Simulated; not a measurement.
# Charge state −2 of V_Si in SiO2 (P3_221)

Aim: the structure, spin and electronic states of V_Si in SiO2 (P3_221) with charge −2. The model is a cell of 72 host atoms with 1 Si taken out.

Method: plane-wave PAW DFT, PBEsol; relaxation and single points of a defect supercell at fixed charge in a uniform background.

## (1) The starting structure

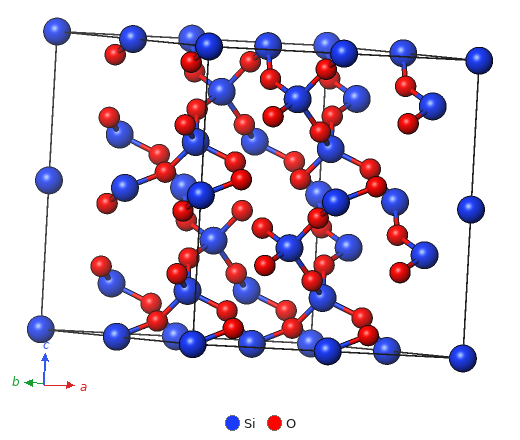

The starting structure, seen slightly off an axis (silicon blue, oxygen red). Bonds to atoms that aren't drawn are left out. Some periodic images of atoms are drawn too.

The cell holds 71 atoms: 23 Si and 48 O. Cell: a = 9.896 Å, b = 9.896 Å, c = 10.882 Å, α = 90.0°, β = 90.0°, γ = 120.0°. It derives from SiO2 (space group P3_221). Nearest the centre at fractional (0.265, 0.265, 0.500): O5 at 1.62 Å, O16 at 1.62 Å, O7 at 1.62 Å, O14 at 1.62 Å, Si45 at 3.08 Å, Si20 at 3.08 Å, Si10 at 3.08 Å, Si3 at 3.08 Å. The cell carries charge −2.

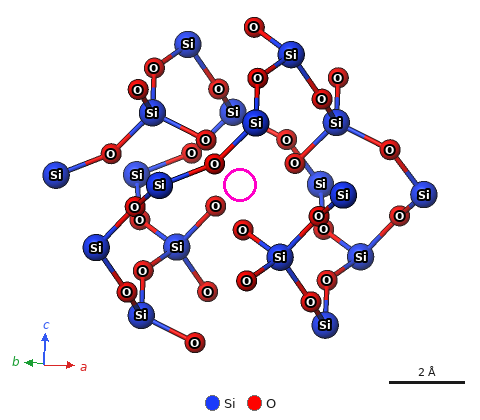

The atoms within 5 Å of the centre. A ring marks the centre wherever it is empty.

The host's dielectric constants go in as inputs: (2.49, 2.49, 2.52) for the electrons alone, (4.63, 4.63, 4.85) with the ions, from a response run on this crystal (DFPT, PBEsol) at that run's own cell.

The cell's shortest repeat is 9.9 Å.

## (2) Geometry, PBEsol

Random displacements of about 0.05 Å break the site symmetry at the start, so that the relaxation can reach a distorted minimum if there is one. Forces are taken at one point at (¼, ¼, ¼). The cell holds 2 electrons more than the neutral one, with a uniform background that keeps it neutral on the whole.

A first try with fixed occupations did not converge (153 cycles in all, 2.3 min). This run has a Fermi–Dirac width of 0.01 eV.

File qm2.relax_smeared/input.yaml:

```yaml
crystal:
  lattice:
    - [9.89647401, 0.0, 0.0]
    - [-4.94823701, 8.5705979, 0.0]
    - [0.0, 0.0, 10.88248217]
  atoms:
    - { symbol: Si, position: [0.0, 0.23513139, 0.16666667] }
    - { symbol: Si, position: [0.26486861, 0.26486861, 0.0] }
    - { symbol: Si, position: [0.23513139, 0.0, 0.33333333] }
    - { symbol: O, position: [0.07267881, 0.36643258, 0.27399048] }
    - { symbol: O, position: [0.29375378, 0.42732119, 0.44065715] }
    - { symbol: O, position: [0.13356742, 0.20624622, 0.10732382] }
    - { symbol: O, position: [0.20624622, 0.13356742, 0.39267618] }
    - { symbol: O, position: [0.42732119, 0.29375378, 0.05934285] }
    - { symbol: O, position: [0.36643258, 0.07267881, 0.22600952] }
    - { symbol: Si, position: [0.0, 0.23513139, 0.66666667] }
    - { symbol: Si, position: [0.23513139, 0.0, 0.83333333] }
    - { symbol: O, position: [0.07267881, 0.36643258, 0.77399048] }
    - { symbol: O, position: [0.29375378, 0.42732119, 0.94065715] }
    - { symbol: O, position: [0.13356742, 0.20624622, 0.60732382] }
    - { symbol: O, position: [0.20624622, 0.13356742, 0.89267618] }
    - { symbol: O, position: [0.42732119, 0.29375378, 0.55934285] }
    - { symbol: O, position: [0.36643258, 0.07267881, 0.72600952] }
    - { symbol: Si, position: [0.0, 0.73513139, 0.16666667] }
    - { symbol: Si, position: [0.26486861, 0.76486861, 0.0] }
    - { symbol: Si, position: [0.23513139, 0.5, 0.33333333] }
    - { symbol: O, position: [0.07267881, 0.86643258, 0.27399048] }
    - { symbol: O, position: [0.29375378, 0.92732119, 0.44065715] }
    - { symbol: O, position: [0.13356742, 0.70624622, 0.10732382] }
    - { symbol: O, position: [0.20624622, 0.63356742, 0.39267618] }
    - { symbol: O, position: [0.42732119, 0.79375378, 0.05934285] }
    - { symbol: O, position: [0.36643258, 0.57267881, 0.22600952] }
    - { symbol: Si, position: [0.0, 0.73513139, 0.66666667] }
    - { symbol: Si, position: [0.26486861, 0.76486861, 0.5] }
    - { symbol: Si, position: [0.23513139, 0.5, 0.83333333] }
    - { symbol: O, position: [0.07267881, 0.86643258, 0.77399048] }
    - { symbol: O, position: [0.29375378, 0.92732119, 0.94065715] }
    - { symbol: O, position: [0.13356742, 0.70624622, 0.60732382] }
    - { symbol: O, position: [0.20624622, 0.63356742, 0.89267618] }
    - { symbol: O, position: [0.42732119, 0.79375378, 0.55934285] }
    - { symbol: O, position: [0.36643258, 0.57267881, 0.72600952] }
    - { symbol: Si, position: [0.5, 0.23513139, 0.16666667] }
    - { symbol: Si, position: [0.76486861, 0.26486861, 0.0] }
    - { symbol: Si, position: [0.73513139, 0.0, 0.33333333] }
    - { symbol: O, position: [0.57267881, 0.36643258, 0.27399048] }
    - { symbol: O, position: [0.79375378, 0.42732119, 0.44065715] }
    - { symbol: O, position: [0.63356742, 0.20624622, 0.10732382] }
    - { symbol: O, position: [0.70624622, 0.13356742, 0.39267618] }
    - { symbol: O, position: [0.92732119, 0.29375378, 0.05934285] }
    - { symbol: O, position: [0.86643258, 0.07267881, 0.22600952] }
    - { symbol: Si, position: [0.5, 0.23513139, 0.66666667] }
    - { symbol: Si, position: [0.76486861, 0.26486861, 0.5] }
    - { symbol: Si, position: [0.73513139, 0.0, 0.83333333] }
    - { symbol: O, position: [0.57267881, 0.36643258, 0.77399048] }
    - { symbol: O, position: [0.79375378, 0.42732119, 0.94065715] }
    - { symbol: O, position: [0.63356742, 0.20624622, 0.60732382] }
    - { symbol: O, position: [0.70624622, 0.13356742, 0.89267618] }
    - { symbol: O, position: [0.92732119, 0.29375378, 0.55934285] }
    - { symbol: O, position: [0.86643258, 0.07267881, 0.72600952] }
    - { symbol: Si, position: [0.5, 0.73513139, 0.16666667] }
    - { symbol: Si, position: [0.76486861, 0.76486861, 0.0] }
    - { symbol: Si, position: [0.73513139, 0.5, 0.33333333] }
    - { symbol: O, position: [0.57267881, 0.86643258, 0.27399048] }
    - { symbol: O, position: [0.79375378, 0.92732119, 0.44065715] }
    - { symbol: O, position: [0.63356742, 0.70624622, 0.10732382] }
    - { symbol: O, position: [0.70624622, 0.63356742, 0.39267618] }
    - { symbol: O, position: [0.92732119, 0.79375378, 0.05934285] }
    - { symbol: O, position: [0.86643258, 0.57267881, 0.22600952] }
    - { symbol: Si, position: [0.5, 0.73513139, 0.66666667] }
    - { symbol: Si, position: [0.76486861, 0.76486861, 0.5] }
    - { symbol: Si, position: [0.73513139, 0.5, 0.83333333] }
    - { symbol: O, position: [0.57267881, 0.86643258, 0.77399048] }
    - { symbol: O, position: [0.79375378, 0.92732119, 0.94065715] }
    - { symbol: O, position: [0.63356742, 0.70624622, 0.60732382] }
    - { symbol: O, position: [0.70624622, 0.63356742, 0.89267618] }
    - { symbol: O, position: [0.92732119, 0.79375378, 0.55934285] }
    - { symbol: O, position: [0.86643258, 0.57267881, 0.72600952] }
  host:
    repeats: [2, 2, 2]
    atoms:
      - { symbol: Si, position: [0.0, 0.47026278, 0.33333333] }
      - { symbol: Si, position: [0.52973722, 0.52973722, 0.0] }
      # ... 7 more atoms of the perfect host
total_charge: -2
basis:
  ecutwfc: 420
  xc_grid: 2
hamiltonian:
  xc: pbesol
  pseudopotentials: { kind: paw, paw: { folder: soft_1 }, xc_functional: pbe }
kpoints:
  mp_grid: { grid: [1, 1, 1], shift: [0.25, 0.25, 0.25] }
scf:
  occupations: { method: fermi_dirac, width: 0.01 }
  max_iter: 80
output:
  forces: true
  charged_corrections:
    epsilon: [2.49, 2.49, 2.52]
    static_epsilon: [4.63, 4.63, 4.85]
    defect_position: [0.264869, 0.264869, 0.5]
relax:
  f_tol: 0.02
  max_steps: 80
  random_displacement: { amplitude: 0.05, seed: 2453 }
checkpoint:
  write: "../qm2.relax_smeared.run"
  compress: false
  write_wavefunctions: true
  write_every: 100000
```

On the command line:

```bash
$ dft run input.yaml --threads 8 --pin off --max-ram 22609MiB --backend cpu --events-out ev --progress --plain --runs-dir out
```

Numbers of over 12 decimals in the logs are rounded to 6 here.

Output:

```text
[... repeated set-up lines and file paths are left out, and long positions are rounded to six places ...]
Engine: dft, aarch64-unknown-linux-gnu
Pseudopotentials: kind: paw
Pseudopotential: Si, paw, valence charge 4, recommended cutoff 420 eV (normal), soft_1/Si.paw
Pseudopotential: O, paw, valence charge 6, recommended cutoff 420 eV (normal), soft_1/O.paw
Functional definition: PBEsol
  exchange = pbesol_x
  correlation = pbesol_c
Crystal: 71 atoms, lattice volume = 923.038 Å³
Basis set: ecut = 420 eV, 18049 PW (Γ), exchange–correlation on 144×144×150 points (8 copies of the dense FFT grid, shifted against one another)
Bands: 262, of which v1, the nominal top of the filled ones, is band 191 counted from 1 (190 counted from 0)
Symmetry: 1 space group operations
k-points: 1
Non-local potential: Si, projectors of the file, l = 0: 2, l = 1: 2, l = 2: 1
Non-local potential: O, projectors of the file, l = 0: 2, l = 1: 2, l = 2: 1
PAW form: soft (Blöchl's): semilocal exchange-correlation on the pseudo side does not see the compensation charge
PAW frozen core: Si, regenerated for the run's functional, and the local potential with it (the file was generated under x = pbe(κ = 0.804, μ = 0.219515), c = pbe(β = 0.066725))
PAW frozen core: O, regenerated for the run's functional, and the local potential with it (the file was generated under x = pbe(κ = 0.804, μ = 0.219515), c = pbe(β = 0.066725))
PAW one-centre angular grid: Si, 110 points (default); XC on 64 Gauss nodes
PAW one-centre angular grid: O, 110 points (default); XC on 64 Gauss nodes
Initial density: superposition of atomic densities (chi_scale 0.1, normalization cell, long waves kept (reshape's long-wave potential 0.33 eV rms))
Initial wavefunctions: pseudopotential atomic-orbital guess
Functional: x = pbesol(κ = 0.804, μ = 0.123457), c = pbesol(β = 0.046)
SCF iter   1: F=—  HF=-41298.397640 eV  |F-HF|=—  |Δ(HF+E_count)|=         —  Δρ=1.15e-1  dr2=1.15e2  ethr=3.10e-3  ⟨swp⟩=6.0  Hψ=1168  notcnv=0  defer=25
preconditioner: auto → LDOS  [insulator: Δε(μ)=0.059 eV  Ē_g=17.372 eV  σ=0.010 eV  W_gap=0.90  n_scr=212 (ndim 8)  ℏωp=23.9 eV  f_vac=0.010  D(μ)=18.70/eV (n_scr^D=108)  ε∞_Penn≈2.9  β→1.0]
SCF iter   2: F=—  HF=-41338.054988 eV  |F-HF|=—  |Δ(HF+E_count)|=    3.97e1  Δρ=1.89e-1  dr2=2.43e2  ethr=3.10e-3  ⟨swp⟩=5.0  Hψ=849  notcnv=0  defer=66
SCF iter   3: F=—  HF=-41276.290425 eV  |F-HF|=—  |Δ(HF+E_count)|=    6.18e1  Δρ=7.08e-2  dr2=3.41e1  ethr=3.10e-3  ⟨swp⟩=4.0  Hψ=644  notcnv=0  defer=66
SCF iter   4: F=—  HF=-41271.110985 eV  |F-HF|=—  |Δ(HF+E_count)|=    5.18e0  Δρ=4.12e-2  dr2=1.62e1  ethr=3.10e-3  ⟨swp⟩=2.0  Hψ=464  notcnv=0  defer=66
SCF iter   5: F=—  HF=-41271.570123 eV  |F-HF|=—  |Δ(HF+E_count)|=   4.59e-1  Δρ=4.62e-2  dr2=2.14e1  ethr=3.10e-3  ⟨swp⟩=2.0  Hψ=348  notcnv=0  defer=66
SCF iter   6: F=—  HF=-41271.737024 eV  |F-HF|=—  |Δ(HF+E_count)|=   1.67e-1  Δρ=3.93e-2  dr2=2.15e1  ethr=3.10e-3  ⟨swp⟩=2.0  Hψ=448  notcnv=0  defer=66
SCF iter   7: F=—  HF=-41270.362344 eV  |F-HF|=—  |Δ(HF+E_count)|=    1.37e0  Δρ=2.90e-2  dr2=7.18e0  ethr=3.10e-3  ⟨swp⟩=2.0  Hψ=342  notcnv=0  defer=66
SCF iter   8: F=—  HF=-41270.205490 eV  |F-HF|=—  |Δ(HF+E_count)|=   1.57e-1  Δρ=2.34e-2  dr2=6.00e0  ethr=1.88e-3  ⟨swp⟩=1.0  Hψ=302  notcnv=0  defer=66
SCF iter   9: F=—  HF=-41270.132758 eV  |F-HF|=—  |Δ(HF+E_count)|=   7.27e-2  Δρ=9.89e-3  dr2=5.98e-1  ethr=1.57e-3  ⟨swp⟩=1.0  Hψ=196  notcnv=0  defer=66
SCF iter  10: F=—  HF=-41270.134268 eV  |F-HF|=—  |Δ(HF+E_count)|=   1.51e-3  Δρ=1.19e-2  dr2=1.56e0  ethr=1.56e-4  ⟨swp⟩=2.0  Hψ=340  notcnv=0  defer=66
SCF iter  11: F=—  HF=-41270.099216 eV  |F-HF|=—  |Δ(HF+E_count)|=   3.51e-2  Δρ=6.69e-3  dr2=2.58e-1  ethr=1.56e-4  ⟨swp⟩=2.0  Hψ=198  notcnv=0  defer=66
SCF iter  12: F=—  HF=-41270.101261 eV  |F-HF|=—  |Δ(HF+E_count)|=   2.05e-3  Δρ=1.00e-2  dr2=1.22e0  ethr=6.76e-5  ⟨swp⟩=1.0  Hψ=196  notcnv=0  defer=66  recentre
SCF iter  13: F=—  HF=-41270.095816 eV  |F-HF|=—  |Δ(HF+E_count)|=   5.44e-3  Δρ=6.39e-3  dr2=4.22e-1  ethr=6.76e-5  ⟨swp⟩=1.0  Hψ=196  notcnv=0  defer=66
SCF iter  14: F=—  HF=-41270.091788 eV  |F-HF|=—  |Δ(HF+E_count)|=   4.03e-3  Δρ=3.27e-3  dr2=6.20e-2  ethr=6.76e-5  ⟨swp⟩=1.0  Hψ=302  notcnv=0  defer=66
SCF iter  15: F=—  HF=-41270.091183 eV  |F-HF|=—  |Δ(HF+E_count)|=   6.05e-4  Δρ=2.48e-3  dr2=6.73e-2  ethr=1.62e-5  ⟨swp⟩=1.0  Hψ=196  notcnv=0  defer=66
SCF iter  16: F=—  HF=-41270.090950 eV  |F-HF|=—  |Δ(HF+E_count)|=   2.33e-4  Δρ=8.75e-4  dr2=3.39e-3  ethr=1.62e-5  ⟨swp⟩=1.0  Hψ=196  notcnv=0  defer=66
SCF iter  17: F=—  HF=-41270.090907 eV  |F-HF|=—  |Δ(HF+E_count)|=   4.28e-5  Δρ=1.98e-3  dr2=1.43e-2  ethr=8.88e-7  ⟨swp⟩=2.0  Hψ=343  notcnv=0  defer=66
SCF iter  18: F=—  HF=-41270.090841 eV  |F-HF|=—  |Δ(HF+E_count)|=   6.65e-5  Δρ=1.47e-3  dr2=2.47e-2  ethr=8.88e-7  ⟨swp⟩=2.0  Hψ=340  notcnv=0  defer=66
SCF iter  19: F=—  HF=-41270.090804 eV  |F-HF|=—  |Δ(HF+E_count)|=   3.68e-5  Δρ=1.23e-3  dr2=1.92e-2  ethr=8.88e-7  ⟨swp⟩=2.0  Hψ=204  notcnv=0  defer=66
SCF iter  20: F=—  HF=-41270.090733 eV  |F-HF|=—  |Δ(HF+E_count)|=   7.14e-5  Δρ=4.54e-4  dr2=2.36e-3  ethr=8.88e-7  ⟨swp⟩=1.0  Hψ=196  notcnv=0  defer=66
[...]
SCF iter  25: F=-41270.090846 eV  HF=-41270.090852 eV  |F-HF|=6.23e-6  |Δ(HF+E_count)|=   7.03e-7  Δρ=3.31e-5  dr2=8.68e-6  ethr=2.62e-9  ⟨swp⟩=2.0  Hψ=609  notcnv=0
SCF 1 converged in 25 iterations: F = -41270.090846 eV  dr2 = 8.68e-6
  greatest PAW one-centre occupation: 0.878 electrons in one spin orbital (limit 2), on the O atom at site 13 (counted from 0), in its partial waves of l = 0
relax step   1: F+E_penalty+E_count = -41270.09084592 eV  Δ(F+E_penalty+E_count) = +0.000e0 eV  max|allowed force component| = 4.237e0 eV/Å  Δτ_max = 0.0000 Å  (25 SCF iters, dr2 threshold 1.00e-5 eV, accepted)
[...]
relax step   2: F+E_penalty+E_count = -41272.10082412 eV  Δ(F+E_penalty+E_count) = -2.010e0 eV  max|allowed force component| = 2.626e0 eV/Å  Δτ_max = 0.1212 Å  (21 SCF iters, dr2 threshold 1.00e-4 eV, accepted)
relax step   3: F+E_penalty+E_count = -41273.59677127 eV  Δ(F+E_penalty+E_count) = -1.496e0 eV  max|allowed force component| = 5.410e-1 eV/Å  Δτ_max = 0.1959 Å  (33 SCF iters, dr2 threshold 1.00e-4 eV, accepted)
relax step   4: F+E_penalty+E_count = -41273.77872612 eV  Δ(F+E_penalty+E_count) = -1.820e-1 eV  max|allowed force component| = 2.546e-1 eV/Å  Δτ_max = 0.2000 Å  (23 SCF iters, dr2 threshold 1.83e-5 eV, accepted)
relax step   5: F+E_penalty+E_count = -41273.72875215 eV  Δ(F+E_penalty+E_count) = +4.997e-2 eV  max|allowed force component| = 5.611e-1 eV/Å  Δτ_max = 0.2000 Å  (26 SCF iters, dr2 threshold 4.05e-6 eV, rejected (line search))
relax step   6: F+E_penalty+E_count = -41273.85596696 eV  Δ(F+E_penalty+E_count) = -7.724e-2 eV  max|allowed force component| = 1.657e-1 eV/Å  Δτ_max = 0.0970 Å  (27 SCF iters, accepted)
relax step   7: F+E_penalty+E_count = -41273.86548962 eV  Δ(F+E_penalty+E_count) = -9.523e-3 eV  max|allowed force component| = 3.533e-2 eV/Å  Δτ_max = 0.0539 Å  (48 SCF iters, dr2 threshold 6.07e-6 eV, accepted)
[...]
relax step   8: F+E_penalty+E_count = -41273.86676211 eV  Δ(F+E_penalty+E_count) = -1.272e-3 eV  max|allowed force component| = 8.201e-3 eV/Å  Δτ_max = 0.0156 Å  (57 SCF iters, accepted)
NSCF: frozen V_eff on 1 k-points
the band table was solved once a step of the walk had ended and its energy, with any forces and stress, was formed, with the checks that follow a solve (1262 applications of the Hamiltonian). They found nothing against the state; [...]
SCF converged after 57 iterations
Free energy (F): -41273.866762 eV
Harris-Foulkes:  -41273.866762 eV  (|F-HF|=4.52e-8)
Internal energy: -41273.830398 eV  (E = F + TS)
E sigma→0 (E₀):  -41273.848580 eV
Entropy (-TS):   -0.036364 eV (-0.512 meV/atom)
Fermi energy:    3.440715 eV
--- Per-component energies (eV) ---
  E_band       = -1772.754458
  E_kinetic    = 9249.453847
  E_local      = -23449.165220  (includes V_loc(G=0)·N_el)
  E_nonlocal   = 3043.238915
  E_hartree    = 8529.609163
  E_xc         = -4713.719981
  E_vxc        = -5497.831802  (∫ρ·V_xc dr)
  E_paw        = -19032.264571  (= ΣΔE_a)
  E_vpaw       = -2177.707743  (= ΣTr[D̂ρ^β])
  E_aug_tail   = 0.039798  (compensation charges beyond the density's cutoff)
  E_ewald      = -14903.442064
  E_core_change = 2.419716  (= ΣΔE_core)
  E_smearing   = -0.036364  (= −TS)
  E_closure    = 0.000000  (closes the sum)
  E_deformation_potential = -22.790487  (in the stress; not in F)
  Σ components = -41273.866762   (vs F -41273.866762, Δ=0.00e0)
--- Forces (eV/Å), atoms counted from 1 ---
  atom   1  Si    -0.00561169     0.00371183    -0.00187484
  atom   2  Si     0.00328895     0.00333776    -0.00104648
  atom   3  Si     0.00327606    -0.00059729     0.00363481
  atom   4  O      0.00071877    -0.00184092     0.00014682
  atom   5  O     -0.00280086     0.00100354     0.00185618
  [... 1 atom left out ...]
  atom   7  O     -0.00068475    -0.00183651    -0.00694579
  [... 2 atoms left out ...]
  atom  10  Si     0.00066539     0.00358616    -0.00202096
  [... 3 atoms left out ...]
  atom  14  O     -0.00231913     0.00157166     0.00340751
  [... 1 atom left out ...]
  atom  16  O     -0.00235718    -0.00049155    -0.00071901
  atom  17  O     -0.00145778    -0.00197812    -0.00067008
  [... 2 atoms left out ...]
  atom  20  Si    -0.00820133     0.00222693    -0.00065669
  [... 24 atoms left out ...]
  atom  45  Si     0.00753895    -0.00506908     0.00286909
  [... 26 atoms left out ...]
  max |Σ_I F_I| component: 2.68e-5 eV/Å
--- Charged-cell corrections in eV (Makov–Payne, q = -2.000 e, ε = [4.630, 4.630, 4.850]) ---
  F (periodic)     = -41273.866762  (uncorrected; the corrections below are reported, never added to it)
  E_corr1          = +1.786605  (monopole, q²α_M/2ε̄L, of the cell on which ε is isotropic)
  F Makov-Payne    = -41272.080157  (F + E_corr1; no measured alignment; for a localised charge, not one spread in a band: unchecked)
  no potential alignment in this run, which stands beside a crystal: run the host's input off dft write-host-input, and read the two finished runs by dft place-levels (neither reads a slab, a wire or a sheet, whose cell leaves a vacuum)
--- Band table (eV) ---
  k-point 0: bands = ["-17.2794", "-17.1196", "-17.0943", "-17.0495", [... 254 left out ...] "13.6249", "13.6884", "13.7685", "13.7965"]
--- Relaxed structure (8 steps of the walk, 7 accepted, 0 SCFs on fresh bases) ---
  F+E_penalty+E_count = -41273.86676211 eV   max|allowed force component| = 8.201e-3 eV/Å
  atoms:
    - { symbol: Si, position: [0.004299, 0.242426, 0.172444] }
    - { symbol: Si, position: [0.266266, 0.265907, 0.000104] }
    - { symbol: Si, position: [0.227645, 0.015028, 0.336949] }
    - { symbol: O, position: [0.076925, 0.374137, 0.277631] }
    - { symbol: O, position: [0.293115, 0.463298, 0.468293] }
    [... 1 atom left out ...]
    - { symbol: O, position: [0.185378, 0.145841, 0.370905] }
    [... 2 atoms left out ...]
    - { symbol: Si, position: [0.015650, 0.227260, 0.663327] }
    [... 3 atoms left out ...]
    - { symbol: O, position: [0.146510, 0.184902, 0.629789] }
    [... 1 atom left out ...]
    - { symbol: O, position: [0.464221, 0.292344, 0.531568] }
    - { symbol: O, position: [0.374941, 0.076586, 0.722549] }
    [... 2 atoms left out ...]
    - { symbol: Si, position: [0.237397, 0.506889, 0.345364] }
    [... 24 atoms left out ...]
    - { symbol: Si, position: [0.507709, 0.236965, 0.654719] }
    [... 26 atoms left out ...]
```

Elapsed: 3.6 min, on 8 threads of Arm Neoverse V2, shared host; peak memory 1.6 GiB; 17 min of CPU time.

(Continued in part 2 of 2.)

[Logs are printed without paths, hosts, clocks, repeated set-up lines and the standing remarks that a program may print on its own settings, such as how far it seeks lower states.]

[Hosts, paths, dates, database ids (printed as entryN), source tags and the programs' standing remarks are cut or masked in the printed files.]

[A defect's name tells the site on which it was built; relaxed atoms can leave that site.]

[For some hosts the program warned that the k-mesh of the response run may be too coarse for force constants and the static dielectric constant; such warnings are not shown here.]
